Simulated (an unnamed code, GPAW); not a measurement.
# WO2 (model structure): what the settings do to the optical spectrum

Aim: to see which settings the spectrum of WO2 (model structure) depends on. The structure is a model built here, which may or may not match a known phase. The cell is first relaxed with the unnamed code.

Method: DFT, PBE, plane-wave PAW (GPAW data sets), scalar-relativistic, RPA, optical limit, in GPAW 26.7.0.

## (1) Set-up

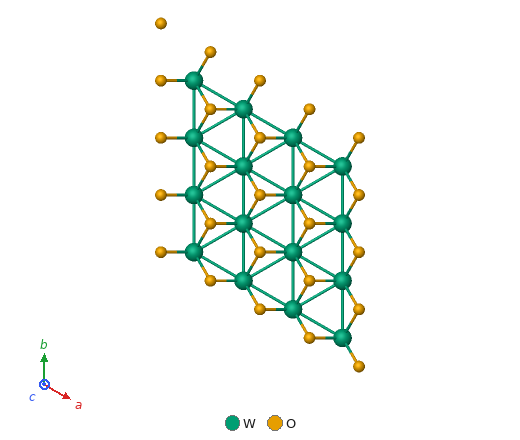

The starting structure, seen from above (tungsten teal, oxygen orange). 4×4×1 cells are drawn. Bonds to atoms that aren't drawn are left out. Some periodic images of atoms are drawn too.

The cell holds 3 atoms: 1 W and 2 O. Cell: a = 2.583 Å, b = 2.583 Å, c = 28.861 Å, α = 90.0°, β = 90.0°, γ = 120.0°. All S replaced by O in a single layer of WS2. Vacuum lies along c. The height across the vacuum is the one that the program set for its solve, not the one typed.

## (2) Relaxation

The structure was built or cut out here, so it is relaxed before any spectrum is computed.

This step: DFT, PBE, plane-wave PAW, default files, scalar-relativistic, relaxation (unnamed code).

The input, input.yaml:

```yaml
crystal:
  lattice:
    - [2.5827560121, 2.9e-09, 0.0]
    - [-1.2913780085, 2.2367323168, 0.0]
    - [0.0, 0.0, 19.11892362]
  atoms:
    - { symbol: W, position: [0.6666666667, 0.3333333333, 0.5] }
    - { symbol: O, position: [0.0, 0.0, 0.56617403] }
    - { symbol: O, position: [0.0, 0.0, 0.43382597] }
  periodic: [true, true, false]
kpoints:
  mp_grid: { grid: [10, 10, 1] }
scf:
  occupations: { method: fermi_dirac, width: 0.05 }
hamiltonian:
  xc: pbe
output:
  forces: true
  stress: true
relax:
  f_tol: 0.02
  max_steps: 50
  cell: {}
```

Run with:

```console
$ dft run input.yaml --threads 1 --pin off --max-ram 4096MiB --backend cpu --events-out ev --progress --plain --runs-dir out
```

Numbers of over 12 decimals in the logs are rounded to 6 here.

Output:

```text
[...]
F+E_penalty+E_count = -11520.52039092 eV   max|allowed force component| = 3.460e-3 eV/Å   (the final SCF, on the basis selected at the relaxed cell)
  cell:  # Å, volume = 200.7586 Å³
    - [2.834121, 3.1432939905797134e-9, 0.0]
    - [-1.417060, 2.454420, 0.0]
    - [0.0, 0.0, 28.860705]
  atoms:
    - { symbol: W, position: [0.666667, 0.333333, 0.331228] }
    - { symbol: O, position: [-2.4671622770704494e-17, 0, 0.374046] }
    - { symbol: O, position: [-2.4671622770704494e-17, 0, 0.288409] }
[key lines of the parts left out:]
SCF converged after 7 iterations
Free energy (F): -11520.520391 eV
Fermi energy:    -5.575036 eV
P = ½ c Tr σ = 0.0253 N/m
```

Run time: 33 s. Hardware: 1 thread of Arm Neoverse V2, shared host; peak memory 0.37 GiB.

With the open boundary the program solves in a cell lengthened to 28.9 Å along the normal; volumes below are of that cell.

Relaxation path:

```tsv
step	energy less that of the first step (eV)	largest force component (eV/Å)	volume (Å³)
1	0.0000	1.8409	166.73
2	-1.1958	0.5286	183.46
3	-1.4581	0.1704	195.14
4	-1.4694	0.0417	198.19
5	-1.4694	0.0059	198.54
6*	-1.5543	0.0199	198.54
7	-1.5575	0.0016	200.49
8	-1.5573	0.0031	200.76
9*	-1.5592	0.0035	200.76
```

Relaxation steps marked * repeat the geometry before them on a plane-wave basis chosen anew for their cell, so energy and pressure can jump there.

The run keeps the 12 symmetry operations that it works with, so distortions that break them were not tested.

```tsv
cell as run	before	after	change
a (Å)	2.583	2.834	+9.7 %
b (Å)	2.583	2.834	+9.7 %
```

The atoms that moved most (Å, along periodic axes as changes of fractional coordinates times the final cell, across vacuum about the mean position):

```tsv
atom	dx	dy	dz	length
O2	0.000	0.000	-0.029	0.029
O3	0.000	0.000	0.029	0.029
```

Final coordinates:

```xyz
3
Lattice="2.8341 0.0000 0.0000 -1.4171 2.4544 0.0000 0.0000 0.0000 28.8607" Properties=species:S:1:pos:R:3
W     1.4171    0.8181    9.5595
O     0.0000    0.0000   10.7952
O     0.0000    0.0000    8.3237
```

The relaxation ends with a largest force component of 0.0035 eV/Å.

## (3) Ground state

The self-consistent density comes first; it also tells whether there is a gap, which decides the occupations and the need for a Drude term.

This step: DFT, PBE, plane-wave PAW (GPAW data sets), scalar-relativistic, ground state (GPAW 26.7.0).

The cell differs from the one that the last finished run ended in (c 28.861 → 19.119 Å).

The input, gs.py:

```python
from ase import Atoms
from ase.dft.bandgap import bandgap
from gpaw import GPAW, PW, FermiDirac

atoms = Atoms(['W', 'O', 'O'],
              cell=[[2.834120509413, 0.000000003109, 0.000000000000],
                    [-1.417060257399, 2.454420356984, 0.000000000000],
                    [0.000000000000, 0.000000000000, 19.118923620000]],
              scaled_positions=[[0.666666666667, 0.333333333333, 0.500000000000],
                                [1.000000000000, 0.000000000000, 0.564636406800],
                                [1.000000000000, 0.000000000000, 0.435363593200]],
              pbc=[True, True, False])
atoms.calc = GPAW(mode=PW(450), xc='PBE', kpts={'size': (9, 9, 1), 'gamma': True},
                  occupations=FermiDirac(0.05), maxiter=150, txt='gs.txt')
print('energy (eV)', atoms.get_potential_energy())
print('Fermi level (eV)', atoms.calc.get_fermi_level())
print('valence electrons', atoms.calc.get_number_of_electrons())
print('gap (eV)', bandgap(atoms.calc, output=None)[0])
print('direct gap (eV)', bandgap(atoms.calc, direct=True, output=None)[0])
atoms.calc.write('gs.gpw')
```

Run with:

```console
$ OMP_NUM_THREADS=1 python gs.py
```

Output:

```text
__  _  _
 | _ |_)|_||  |
 |__||  | ||/\| - 26.7.0

Versions:
  Python: 3.12.14
  ASE:    3.29.0
  Numpy:  2.5.5
  Scipy:  1.18.1
  Libxc:  7.0.0

Input parameters:
  mode=PW(ecut=450.000000),
  kpts=MonkhorstPack(size=(9, 9, 1), gamma=True),
  maxiter=150,
  occupations=Occupations(name='fermi-dirac', width=0.05, fixmagmom=False),
  xc=XC(name='PBE')

Diagonalizing LCAO Hamiltonian
Converting LCAO to pw mode

[...]
|         18 |         3.469 |     0.000 |
|         19 |         3.469 |     0.000 |

Gap: 1.354 eV
Transition (v -> c):
  (s=0, k=0, n=12, [0.00, 0.00, 0.00]) -> (s=0, k=6, n=13, [0.33, 0.33, 0.00])
Direct/indirect transitions are different
Direct gap: 1.896 eV
Transition at: (s=0, k=0, n=12, [0.00, 0.00, 0.00])
vacuum-level: 3.892  # V

--- standard output ---
energy (eV) -26.008093
Fermi level (eV) -1.761122
valence electrons 26.0
gap (eV) 1.354244
direct gap (eV) 1.895580
[key lines of the parts left out:]
Converged in 14 steps
Free energy:     -26.008093
dipole moment: (27.777281, -16.037217, 0.000023)  # |e|*Ang
```

Numbers from this step:

```
energy                 : -26.01 eV
Fermi energy           : -1.761 eV
gap on the k-mesh      : 1.354 eV
direct gap on the mesh : 1.896 eV
electrons              : 26
```

There is a gap, 1.35 eV on this mesh (points off the mesh can give less), so no carriers' term is needed.

## (4) Bands for the response

The response needs many more empty bands than the density does.

This step: DFT, PBE, plane-wave PAW (GPAW data sets), scalar-relativistic, bands at fixed density (GPAW 26.7.0).

The input, nscf.py:

```python
from ase.dft.bandgap import bandgap
from gpaw import GPAW, FermiDirac

calc = GPAW('gs.gpw').fixed_density(kpts={'size': (30, 30, 1), 'gamma': True}, nbands=48, convergence={'bands': 42},
                                    occupations=FermiDirac(0.001), txt='nscf.txt')
print('gap (eV)', bandgap(calc, output=None)[0])
print('direct gap (eV)', bandgap(calc, direct=True, output=None)[0])
print('top band over the Fermi level (eV)', min(calc.get_eigenvalues(kpt=k)[41] for k in range(len(calc.get_ibz_k_points()))) - calc.get_fermi_level())
calc.write('full.gpw', mode='all')
```

Run with:

```console
$ OMP_NUM_THREADS=1 python nscf.py
```

Output:

```text
Diagonalizing LCAO Hamiltonian
Converting LCAO to pw mode
convergence criteria:
- Maximum integral of absolute [eigenst]ate change: 4e-08 eV^2 / valence electron
maximum number of iterations: 150

SCF iterations
|iter     |      energy | eigst |  dens |
|iter:   1||             | +3.30 |       |
|iter:   2||             | +1.87 |       |
|iter:   3||             | +0.82 |       |
[...]
|iter:  13||             | -6.44 |       |
|iter:  14||             | -6.93 |       |
|iter:  15||             | -7.41c|       |
SCF steps: 15
  __  _  _
 | _ |_)|_||  |
 |__||  | ||/\| - 26.7.0

Versions:
  Python: 3.12.14
  ASE:    3.29.0
  Numpy:  2.5.5
  Scipy:  1.18.1
  Libxc:  7.0.0

Input parameters:
  mode=PW(ecut=450.000000),
  convergence={'bands': 42},
  gpts=array([14, 14, 96]),
  kpts=MonkhorstPack(size=(30, 30, 1), gamma=True),
  maxiter=150,
  nbands=48,
  occupations=Occupations(name='fermi-dirac', width=0.001, fixmagmom=False),
  parallel={},
  xc=XC(name='PBE')

--- standard output ---
gap (eV) 1.354244
direct gap (eV) 1.895580
top band over the Fermi level (eV) 18.839807
```

## (5) Dielectric function, RPA

Local fields let the induced charge screen the field inside the cell, which as a rule lowers ε, most along directions where the density is uneven.

This step: DFT, PBE, plane-wave PAW (GPAW data sets), scalar-relativistic, RPA, optical limit (GPAW 26.7.0).

The input, df.py:

```python
from gpaw.response.df import DielectricFunction

df = DielectricFunction('full.gpw', frequencies={'type': 'nonlinear', 'domega0': 0.03, 'omega2': 8},
                        ecut=50,
                        eta=0.2,
                        nbands=42,
                        truncation='2D',
                        txt='df.txt')
for direction in ['x', 'z']:
    df.get_polarizability(xc='RPA', direction=direction, filename=f'df_{direction}.csv')
```

Run with:

```console
$ OMP_NUM_THREADS=1 python df.py
```

Output:

```text
Using integrator: PointIntegrator
NonLinearFrequencyDescriptor(from 0.000 to 105.287 eV, 545 points)
Nonperiodic BCs:  [False False  True]
Using integrator: PointIntegrator
NonLinearFrequencyDescriptor(from 0.000 to 105.287 eV, 545 points)
Nonperiodic BCs:  [False False  True]

Calculating chi0 body with:
    Ground state adapter containing:
    Number of spins: 1
    Number of kpoints: 900
    Number of irreducible kpoints: 91
    Number of completely occupied states: 13
    Number of partially occupied states: 13

    Linear response parametrization:
    q_c: [0.0, 0.0, 0.0]
[...]
Calculating chi0 optical extensions with:
    Ground state adapter containing:
    Number of spins: 1
    Number of kpoints: 900
    Number of irreducible kpoints: 91
    Number of completely occupied states: 13
    Number of partially occupied states: 13

    Linear response parametrization:
    Number of frequency points: 545
    Planewave cutoff: 50.0
    Number of bands: 42
    Number of planewaves: 113
    Broadening (eta): 0.2
Integrating chi0 head and wings.

Symmetries of q_c:
    Direct symmetries (Uq -> q): 12
    Indirect symmetries (TUq -> q): 12
In total 24 allowed symmetries.

91 groups of equivalent kpoints. 89.888889% reduction.

Integral kind: spectral function wings
```

Read-outs, printed or worked out from the files:

```
static polarisability along x : 3.454 Å
strongest absorbance peak     : 8.873 eV
peak absorbance               : 17.31 %
```

The absorbance of the free sheet, E ∥ x has structure finer than the step of the table below, so its rows give means over 1 eV, whole bins alone (the curve runs from 0 to 18.7 eV). Peaks (eV: height): 4.7: 13.9, 8.9: 17.3.

Values under the direct gap are tails of Lorentzian lines. Absorbance of the free sheet, E ∥ x against photon energy; means over each step:

```tsv
photon energy (eV)	absorbance of the free sheet, E ∥ x (%)
1	0.102
2	1.69
3	4.57
4	8.90
5	11.1
6	7.11
7	8.16
8	13.6
9	15.3
10	9.47
11	5.96
12	4.58
13	3.71
14	3.47
15	3.29
16	3.51
17	4.72
18	5.15
```

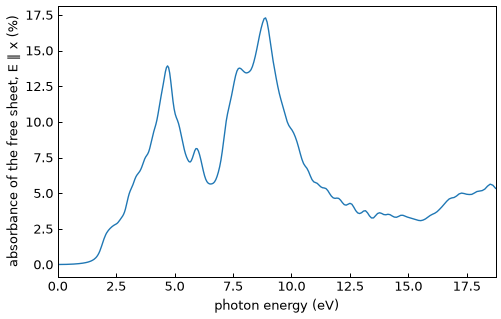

Absorbance of the free sheet, E ∥ x, plotted against photon energy.

## (6) Fewer bands

The geometry of step 5 again, with the band count changed.

How many empty bands does the window need?

Changes to df.py since step 5:

```diff
@@ -5,6 +5,6 @@
                         eta=0.2,
-                        nbands=42,
+                        nbands=22,
                         truncation='2D',
                         txt='df.txt')
-for direction in ['x', 'z']:
+for direction in ['x']:
     df.get_polarizability(xc='RPA', direction=direction, filename=f'df_{direction}.csv')
```

Run with:

```console
$ OMP_NUM_THREADS=1 python df.py
```

Output:

```text
Using integrator: PointIntegrator
NonLinearFrequencyDescriptor(from 0.000 to 89.005 eV, 530 points)
Nonperiodic BCs:  [False False  True]
Using integrator: PointIntegrator
NonLinearFrequencyDescriptor(from 0.000 to 89.005 eV, 530 points)
Nonperiodic BCs:  [False False  True]

Calculating chi0 body with:
    Ground state adapter containing:
    Number of spins: 1
    Number of kpoints: 900
    Number of irreducible kpoints: 91
    Number of completely occupied states: 13
    Number of partially occupied states: 13

    Linear response parametrization:
    q_c: [0.0, 0.0, 0.0]
[...]
Calculating chi0 optical extensions with:
    Ground state adapter containing:
    Number of spins: 1
    Number of kpoints: 900
    Number of irreducible kpoints: 91
    Number of completely occupied states: 13
    Number of partially occupied states: 13

    Linear response parametrization:
    Number of frequency points: 530
    Planewave cutoff: 50.0
    Number of bands: 22
    Number of planewaves: 113
    Broadening (eta): 0.2
Integrating chi0 head and wings.

Symmetries of q_c:
    Direct symmetries (Uq -> q): 12
    Indirect symmetries (TUq -> q): 12
In total 24 allowed symmetries.

91 groups of equivalent kpoints. 89.888889% reduction.

Integral kind: spectral function wings
```

This step gave:

```
static polarisability along x : 3.322 Å
strongest absorbance peak     : 4.703 eV
peak absorbance               : 13.92 %
```

The runs together. Absorbance of the free sheet against photon energy; read off at these points:

```tsv
photon energy (eV)	base run (%)	fewer bands (%)
0.0	0	0
2.0	1.88	1.86
4.0	8.58	8.53
4.7	13.9	13.9
6.0	8.02	8.05
8.0	13.5	-
8.9	17.3	-
10.0	9.48	-
12.0	4.64	-
14.0	3.49	-
16.0	3.49	-
18.0	5.14	-
```

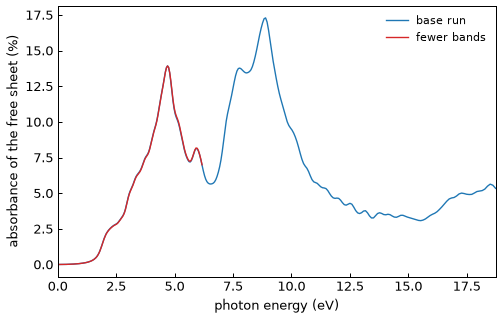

Absorbance of the free sheet, plotted against photon energy.

The static polarisability goes from 3.45 to 3.32 Å.

## (7) Local-field cutoff, 20 eV

The size of the dielectric matrix is changed.

The input, df.py:

```python
from gpaw.response.df import DielectricFunction

df = DielectricFunction('full.gpw', frequencies={'type': 'nonlinear', 'domega0': 0.03, 'omega2': 8},
                        ecut=20,
                        eta=0.2,
                        nbands=42,
                        truncation='2D',
                        txt='df.txt')
for direction in ['z']:
    df.get_polarizability(xc='RPA', direction=direction, filename=f'df_{direction}.csv')
```

Run with:

```console
$ OMP_NUM_THREADS=1 python df.py
```

Output:

```text
Using integrator: PointIntegrator
NonLinearFrequencyDescriptor(from 0.000 to 105.287 eV, 545 points)
Nonperiodic BCs:  [False False  True]
Using integrator: PointIntegrator
NonLinearFrequencyDescriptor(from 0.000 to 105.287 eV, 545 points)
Nonperiodic BCs:  [False False  True]

Calculating chi0 body with:
    Ground state adapter containing:
    Number of spins: 1
    Number of kpoints: 900
    Number of irreducible kpoints: 91
    Number of completely occupied states: 13
    Number of partially occupied states: 13

    Linear response parametrization:
    q_c: [0.0, 0.0, 0.0]
[...]
Calculating chi0 optical extensions with:
    Ground state adapter containing:
    Number of spins: 1
    Number of kpoints: 900
    Number of irreducible kpoints: 91
    Number of completely occupied states: 13
    Number of partially occupied states: 13

    Linear response parametrization:
    Number of frequency points: 545
    Planewave cutoff: 20.0
    Number of bands: 42
    Number of planewaves: 13
    Broadening (eta): 0.2
Integrating chi0 head and wings.

Symmetries of q_c:
    Direct symmetries (Uq -> q): 12
    Indirect symmetries (TUq -> q): 12
In total 24 allowed symmetries.

91 groups of equivalent kpoints. 89.888889% reduction.

Integral kind: spectral function wings
```

The local-field cutoff is low, so local fields may not be converged.

The Im polarisability per area has structure finer than the step of the table below, so its rows give means over 2 eV, whole bins alone (the curve runs from 0 to 18.7 eV). Peaks (eV: height): base run 14.5: 0.212; local-field cutoff, 20 eV 14.0: 0.248.

The runs together. The Im polarisability per area by photon energy; means over each step:

```tsv
photon energy (eV)	base run (Å)	local-field cutoff, 20 eV (Å)
2	5.9e-4	6.6e-4
4	0.00289	0.00382
6	0.0218	0.0254
8	0.0213	0.0232
10	0.0395	0.0382
12	0.0647	0.0700
14	0.164	0.201
16	0.131	0.119
```

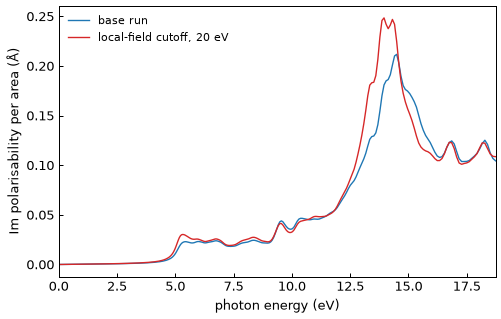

Im polarisability per area, plotted against photon energy.

## (8) Tetrahedron sum

Another way to do the sum over the zone.

The input, df.py:

```python
from gpaw.response.df import DielectricFunction

df = DielectricFunction('full.gpw', frequencies={'type': 'nonlinear', 'domega0': 0.03, 'omega2': 8},
                        ecut=50,
                        eta=0.2,
                        nbands=42,
                        truncation='2D',
                        integrationmode='tetrahedron integration',
                        txt='df.txt')
for direction in ['x']:
    df.get_polarizability(xc='RPA', direction=direction, filename=f'df_{direction}.csv')
```

Run with:

```console
$ OMP_NUM_THREADS=1 python df.py
```

Output:

```text
Using integrator: TetrahedronIntegrator
NonLinearFrequencyDescriptor(from 0.000 to 105.287 eV, 545 points)
Nonperiodic BCs:  [False False  True]
Using integrator: TetrahedronIntegrator
NonLinearFrequencyDescriptor(from 0.000 to 105.287 eV, 545 points)
Nonperiodic BCs:  [False False  True]

Calculating chi0 body with:
    Ground state adapter containing:
    Number of spins: 1
    Number of kpoints: 900
    Number of irreducible kpoints: 91
    Number of completely occupied states: 13
    Number of partially occupied states: 13

    Linear response parametrization:
    q_c: [0.0, 0.0, 0.0]
    Number of frequency points: 545
    Planewave cutoff: 50.0
    Number of bands: 42
    Number of planewaves: 113
    Broadening (eta): 0.2

Integrating chi0 body.

Symmetries of q_c:
    Direct symmetries (Uq -> q): 12
    Indirect symmetries (TUq -> q): 12
In total 24 allowed symmetries.

91 groups of equivalent kpoints. 89.888889% reduction.

--- standard output ---
[traceback left out]
scipy.spatial._qhull.QhullError: QH6214 qhull input error: not enough points(2) to construct initial simplex (need 4)

While executing:  | qhull i Qt
Options selected for Qhull 2020.2.r 2020/08/31:
  run-id 301705636  incidence  Qtriangulate  _pre-merge  _zero-centrum
  _maxoutside  0
```

The run ended with an error.

## (9) Outcome

| Item | Value |
| --- | --- |
| static polarisability along x | 3.45 Å |
| strongest absorbance peak | 8.87 eV |
| peak absorbance | 17.3 % |

In words: The static polarisability moves in “fewer bands” (-4 %). In the base run the highest peak of the absorbance is 17.3 % of normally incident light, at 8.87 eV (E ∥ x, up to 19 eV). Excitons and phonon-assisted transitions are missing; PBE gaps are as a rule too small, which pulls the onset down and the polarisability up. Spin-orbit coupling is left out although heavy atoms are present. The sum runs over mesh points, so small or evenly spaced maxima can still be ripples of the mesh. The curves end at 19 eV, about where the summed bands run out. GPAW gives the polarisability directly, with the Coulomb interaction cut off across the sheet. In this version of GPAW the matrix elements of the optical limit are incomplete, which can lower ε − 1 by up to a tenth where first-row anions or d states rule, and shift it by more in d metals. Besides steps told in other documents, this task had 1 step that the program refused or didn't finish; those not told in a step above aren't shown.

[Machine, clock and banner lines and Python warnings are left out of the logs.]

[Logs are printed without paths, hosts, clocks, repeated set-up lines and the standing remarks that a program may print on its own settings, such as how far it seeks lower states.]

[Hosts, paths, dates, database ids (printed as entryN), source tags and the programs' standing remarks are cut or masked in the printed files.]
